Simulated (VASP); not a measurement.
**FeP with rev-vdW-DF2 + U: from relaxation to properties**

Aim: relax FeP with rev-vdW-DF2 + U, compute its properties on that cell and hold them against experiment. The steps: relaxing cell and atoms (rev-vdW-DF2 + U), second relaxation and single point with fields (rev-vdW-DF2 + U). The start is a cell from a database of measured crystal structures.

Main program and level: VASP 6.6.1; rev-vdW-DF2, DFT+U (Fe d 3 eV), spin-polarised from a ferromagnetic start; plane waves and PAW (Fe, P).

Experimental background.

For FeP, orthorhombic MnP-type (earlier literature study, 300 K), “Frustration model and spin excitations in the helimagnet FeP” (2022, arxiv:2201.10358) quotes earlier work: lattice constant a (a, Pnma setting) 5.197 Å [literature value quoted in the introduction; room temperature]; lattice constant b (b, Pnma setting) 3.099 Å [literature value quoted in the introduction; room temperature]; lattice constant c (c, Pnma setting) 5.794 Å [literature value quoted in the introduction; room temperature].

## Step 1: Set-up

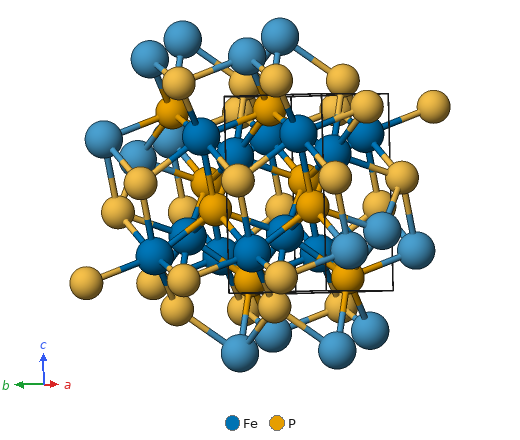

Start, viewed from a free direction; iron blue, phosphorus orange. 1×2×1 cells are drawn. Some periodic images of atoms are drawn too.

Structure file:

```xyz
8
Lattice="5.1870 0.0000 0.0000 0.0000 3.0930 0.0000 0.0000 0.0000 5.7930" Properties=species:S:1:pos:R:3 pbc="T T T"
Fe    5.1611    2.3197    1.1586
Fe    0.0259    0.7732    4.6344
Fe    2.6194    0.7732    4.0551
Fe    2.5676    2.3197    1.7379
P     4.2015    2.3197    3.3020
P     0.9855    0.7732    2.4910
P     3.5790    0.7732    0.4055
P     1.6080    2.3197    5.3875
```

## Step 2: Relaxing cell and atoms (rev-vdW-DF2 + U)

The start need not lie at this functional's minimum. ISIF = 3 frees volume, shape and positions, and EDIFFG sets the threshold on forces and stress at which the search stops. rev-vdW-DF2 revises the exchange of vdW-DF2 for solids. LUSE_VDW switches on a nonlocal correlation term for dispersion. A Hubbard U penalises fractional filling of the localised shell, which semilocal functionals favour.

INCAR reads:

```
SYSTEM = FeP
PREC = Accurate
ENCUT = 400
EDIFF = 1E-06
NELM = 100
ISMEAR = 0
SIGMA = 0.05
LREAL = .FALSE.
ALGO = Normal
GGA = MK
AGGAC = 0
LUSE_VDW = .TRUE.
PARAM1 = 0.1234
PARAM2 = 0.711357
ZAB_VDW = -1.8867
LASPH = .TRUE.
NBANDS = 45
ISPIN = 2
MAGMOM = 3 3 3 3 0 0 0 0
LDAU = .TRUE.
LDAUTYPE = 2
LDAUL = 2 -1
LDAUU = 3 0
LDAUJ = 0 0
LDAUPRINT = 1
LMAXMIX = 4
LORBIT = 11
LWAVE = .FALSE.
LCHARG = .FALSE.
KPAR = 4
IBRION = 2
NSW = 60
ISIF = 3
EDIFFG = -0.01
```

POSCAR reads:

```
FeP
1.0
    5.1870000000      0.0000000000      0.0000000000
    0.0000000000      3.0930000000      0.0000000000
    0.0000000000      0.0000000000      5.7930000000
Fe P
4 4
Direct
    0.9950000000      0.7500000000      0.2000000000
    0.0050000000      0.2500000000      0.8000000000
    0.5050000000      0.2500000000      0.7000000000
    0.4950000000      0.7500000000      0.3000000000
    0.8100000000      0.7500000000      0.5700000000
    0.1900000000      0.2500000000      0.4300000000
    0.6900000000      0.2500000000      0.0700000000
    0.3100000000      0.7500000000      0.9300000000
```

KPOINTS reads:

```
Automatic mesh
0
Gamma
4 6 4
0 0 0
```

PAW data sets: Fe and P (PBE family, release 64).

Run with:

```sh
> mpirun -np 4 vasp_std
```

The log of the run:

```text
[banner, memory and clock lines left out]
running    4 mpi-ranks, on    1 nodes
 distrk:  each k-point on    1 cores,    4 groups
 distr:  one band on    1 cores,    1 groups

 POSCAR found type information on POSCAR FeP
 POSCAR found :  2 types and       8 ions
|                                                                             |
|               ----> ADVICE to this user running VASP <----                  |
|                                                                             |
|     You have switched on vdW-DFT.                                           |
|     This routine was written and supplied by Jiri Klimes. We recommend      |
|     that you carefully read and cite the following publications:            |
|       J. Klimes, D.R. Bowler, A. Michelides                                 |
|          J. Phys.: Cond Matt. 22 022201 (2010)                              |
|       J. Klimes, D.R. Bowler, A. Michelides                                 |
|          Phys. Rev. B. 83, 195131 (2011)                                    |
|     and references therein.                                                 |
|                                                                             |

|                                                                             |
|               ----> ADVICE to this user running VASP <----                  |
|                                                                             |
|     You enforced a specific xc type in the INCAR file but a different       |
|     [... a line on the potential file left out ...]
|     I HOPE YOU KNOW WHAT YOU ARE DOING!                                     |
|                                                                             |

 LDA part: xc-table for (Slater+PW92), standard interpolation
 POSCAR, INCAR and KPOINTS ok, starting setup
 FFT: planning ... GRIDC
 FFT: planning ... GRID_SOFT
 FFT: planning ... GRID
 WAVECAR not read
 entering main loop
       N       E                     dE             d eps       ncg     rms          rms(c)
DAV:   1     0.390591546569E+03    0.39059E+03   -0.17972E+04  6480   0.108E+03
DAV:   2    -0.185173075628E+01   -0.39244E+03   -0.36577E+03  6525   0.286E+02
DAV:   3    -0.372431031456E+02   -0.35391E+02   -0.33069E+02  7275   0.997E+01
DAV:   4    -0.387305512277E+02   -0.14874E+01   -0.14677E+01  8425   0.199E+01
DAV:   5    -0.387768524483E+02   -0.46301E-01   -0.46245E-01  8174   0.324E+00    0.342E+01
DAV:   6    -0.414597540134E+02   -0.26829E+01   -0.50006E+01  8382   0.992E+01    0.285E+01
DAV:   7    -0.340550992836E+02    0.74047E+01   -0.24976E+01  7607   0.759E+01    0.114E+01
DAV:   8    -0.342593279796E+02   -0.20423E+00   -0.23535E+00  8384   0.725E+00    0.490E+00
DAV:   9    -0.342877032809E+02   -0.28375E-01   -0.21354E-01  8752   0.487E+00    0.182E+00
DAV:  10    -0.343470294244E+02   -0.59326E-01   -0.64472E-02  9631   0.256E+00    0.157E+00
DAV:  11    -0.343865244788E+02   -0.39495E-01   -0.49446E-02 10237   0.218E+00    0.630E-01
DAV:  12    -0.343923002910E+02   -0.57758E-02   -0.26045E-02  8855   0.112E+00    0.299E-01
DAV:  13    -0.343934968679E+02   -0.11966E-02   -0.29179E-03  8698   0.453E-01    0.151E-01
DAV:  14    -0.343939055134E+02   -0.40865E-03   -0.50099E-04  8135   0.179E-01    0.676E-02
DAV:  15    -0.343940517958E+02   -0.14628E-03   -0.15352E-04  8278   0.929E-02    0.400E-02
DAV:  16    -0.343941019848E+02   -0.50189E-04   -0.57530E-05  8177   0.559E-02    0.236E-02
DAV:  17    -0.343941332473E+02   -0.31263E-04   -0.31196E-05  8953   0.420E-02    0.168E-02
DAV:  18    -0.343941444993E+02   -0.11252E-04   -0.16542E-05  8123   0.338E-02    0.111E-02
DAV:  19    -0.343941500544E+02   -0.55551E-05   -0.94559E-06  7002   0.260E-02    0.832E-03
DAV:  20    -0.343941535479E+02   -0.34935E-05   -0.63183E-06  6871   0.256E-02    0.621E-03
DAV:  21    -0.343941553683E+02   -0.18204E-05   -0.84113E-06  7359   0.320E-02    0.461E-03
DAV:  22    -0.343941554348E+02   -0.66480E-07   -0.82390E-06  7108   0.207E-02
   1 F= -.34394155E+02 E0= -.34392801E+02  d E =-.343942E+02  mag=     3.9350
 curvature:   0.00 expect dE= 0.000E+00 dE for cont linesearch  0.000E+00
 trial: gam= 0.00000 g(F)=  0.648E-01 g(S)=  0.196E+00 ort = 0.000E+00 (trialstep = 0.100E+01)
 search vector abs. value=  0.261E+00
 bond charge predicted
       N       E                     dE             d eps       ncg     rms          rms(c)
DAV:   1    -0.354258839640E+02   -0.10317E+01   -0.27478E+01  8244   0.423E+01    0.106E+01
DAV:   2    -0.356458351453E+02   -0.21995E+00   -0.71271E+00  7885   0.386E+01    0.905E+00
DAV:   3    -0.345440185696E+02    0.11018E+01   -0.24665E+00  7666   0.257E+01    0.264E+00
DAV:   4    -0.345201940958E+02    0.23824E-01   -0.33070E-01  9122   0.330E+00    0.141E+00
DAV:   5    -0.345316371009E+02   -0.11443E-01   -0.27338E-02  9074   0.164E+00    0.116E+00
DAV:   6    -0.345459716249E+02   -0.14335E-01   -0.10194E-02  9002   0.738E-01    0.110E+00
DAV:   7    -0.345710996151E+02   -0.25128E-01   -0.15697E-02 11034   0.104E+00    0.998E-01
DAV:   8    -0.346006331891E+02   -0.29534E-01   -0.10456E-01 10955   0.290E+00    0.589E-01
DAV:   9    -0.346082163748E+02   -0.75832E-02   -0.16263E-02  9229   0.122E+00    0.303E-01
DAV:  10    -0.346085280526E+02   -0.31168E-03   -0.39819E-03  9824   0.552E-01    0.267E-01
DAV:  11    -0.346103778609E+02   -0.18498E-02   -0.16254E-03  8706   0.409E-01    0.184E-01
DAV:  12    -0.346115333125E+02   -0.11555E-02   -0.20077E-03 10775   0.434E-01    0.403E-02
DAV:  13    -0.346116402192E+02   -0.10691E-03   -0.45521E-04  8079   0.155E-01    0.310E-02
DAV:  14    -0.346116633792E+02   -0.23160E-04   -0.41337E-05  8901   0.464E-02    0.210E-02
DAV:  15    -0.346116686111E+02   -0.52318E-05   -0.16342E-05  7360   0.276E-02    0.190E-02
DAV:  16    -0.346116798505E+02   -0.11239E-04   -0.11886E-05  7048   0.339E-02    0.484E-03
DAV:  17    -0.346116813609E+02   -0.15104E-05   -0.45692E-06  5459   0.151E-02    0.305E-03
DAV:  18    -0.346116813231E+02    0.37786E-07   -0.62337E-07  3468   0.503E-03
   2 F= -.34611681E+02 E0= -.34609898E+02  d E =-.217526E+00  mag=     2.3068
[... from here on, the cycles between the ionic steps are left out ...]
   3 F= -.34624642E+02 E0= -.34622826E+02  d E =-.230486E+00  mag=     2.3015
   4 F= -.34632813E+02 E0= -.34630968E+02  d E =-.238658E+00  mag=     2.2946
   5 F= -.34633002E+02 E0= -.34631154E+02  d E =-.238846E+00  mag=     2.2947
   6 F= -.34643987E+02 E0= -.34642865E+02  d E =-.109857E-01  mag=     2.0933
   7 F= -.34644266E+02 E0= -.34643122E+02  d E =-.112645E-01  mag=     2.1050
   8 F= -.34652609E+02 E0= -.34651644E+02  d E =-.834318E-02  mag=     2.0318
   9 F= -.34652619E+02 E0= -.34651656E+02  d E =-.835232E-02  mag=     2.0312
  10 F= -.34654263E+02 E0= -.34653211E+02  d E =-.164426E-02  mag=     2.0424
  11 F= -.34654258E+02 E0= -.34653199E+02  d E =-.163971E-02  mag=     2.0436
  12 F= -.34654263E+02 E0= -.34653207E+02  d E =-.164405E-02  mag=     2.0432
  13 F= -.34654625E+02 E0= -.34653565E+02  d E =-.362532E-03  mag=     2.0389
  14 F= -.34654627E+02 E0= -.34653566E+02  d E =-.364528E-03  mag=     2.0391
  15 F= -.34654666E+02 E0= -.34653640E+02  d E =-.389437E-04  mag=     2.0324
  16 F= -.34654672E+02 E0= -.34653632E+02  d E =-.450032E-04  mag=     2.0350
 curvature:  -0.05 expect dE=-0.971E-05 dE for cont linesearch -0.619E-07
 trial: gam= 0.69682 g(F)=  0.473E-04 g(S)=  0.151E-03 ort = 0.178E-04 (trialstep = 0.527E+00)
 search vector abs. value=  0.344E-03
 bond charge predicted
       N       E                     dE             d eps       ncg     rms          rms(c)
DAV:   1    -0.346548023092E+02   -0.12985E-03   -0.12898E-02  6968   0.544E-01    0.904E-02
DAV:   2    -0.346548031410E+02   -0.83182E-06   -0.59065E-04  9343   0.290E-01    0.636E-02
DAV:   3    -0.346547511209E+02    0.52020E-04   -0.15938E-04  8042   0.189E-01    0.324E-02
DAV:   4    -0.346547421810E+02    0.89399E-05   -0.26500E-05  9386   0.452E-02    0.101E-02
DAV:   5    -0.346547407161E+02    0.14648E-05   -0.24785E-06  5286   0.113E-02    0.457E-03
DAV:   6    -0.346547410566E+02   -0.34042E-06   -0.62717E-07  3435   0.649E-03
  17 F= -.34654741E+02 E0= -.34653722E+02  d E =-.689767E-04  mag=     2.0314
 trial-energy change:   -0.000069  1 .order   -0.000070   -0.000111   -0.000029
 step:   0.7160(harm=  0.7160)  dis= 0.00079  next Energy=   -34.654747 (dE=-0.753E-04)
 reached required accuracy - stopping structural energy minimisation
```

Run time: 13 min. Hardware: 4 MPI ranks of AMD EPYC 7R43, shared host; peak memory 1.8 GiB; 54 min of CPU time.

Lines that name or quote the potential files are left out of all logs, and their timing lines are given in words.

(Part 1 of 4 ends here.)

[Lines on the potential files, build, host, timing and source positions are cut from VASP's logs without a mark.]

[Logs are printed without paths, hosts, clocks, repeated set-up lines and the standing remarks that a program may print on its own settings, such as how far it seeks lower states.]

[Hosts, paths, dates, database ids (printed as entryN), source tags and the programs' standing remarks are cut or masked in the printed files.]

[A measured line is paired with the nearest computed mode of its activity, which favours agreement.]

[In band tables of VASP the shares of atoms and orbitals are scaled to a sum of 1 inside the atoms' spheres.]
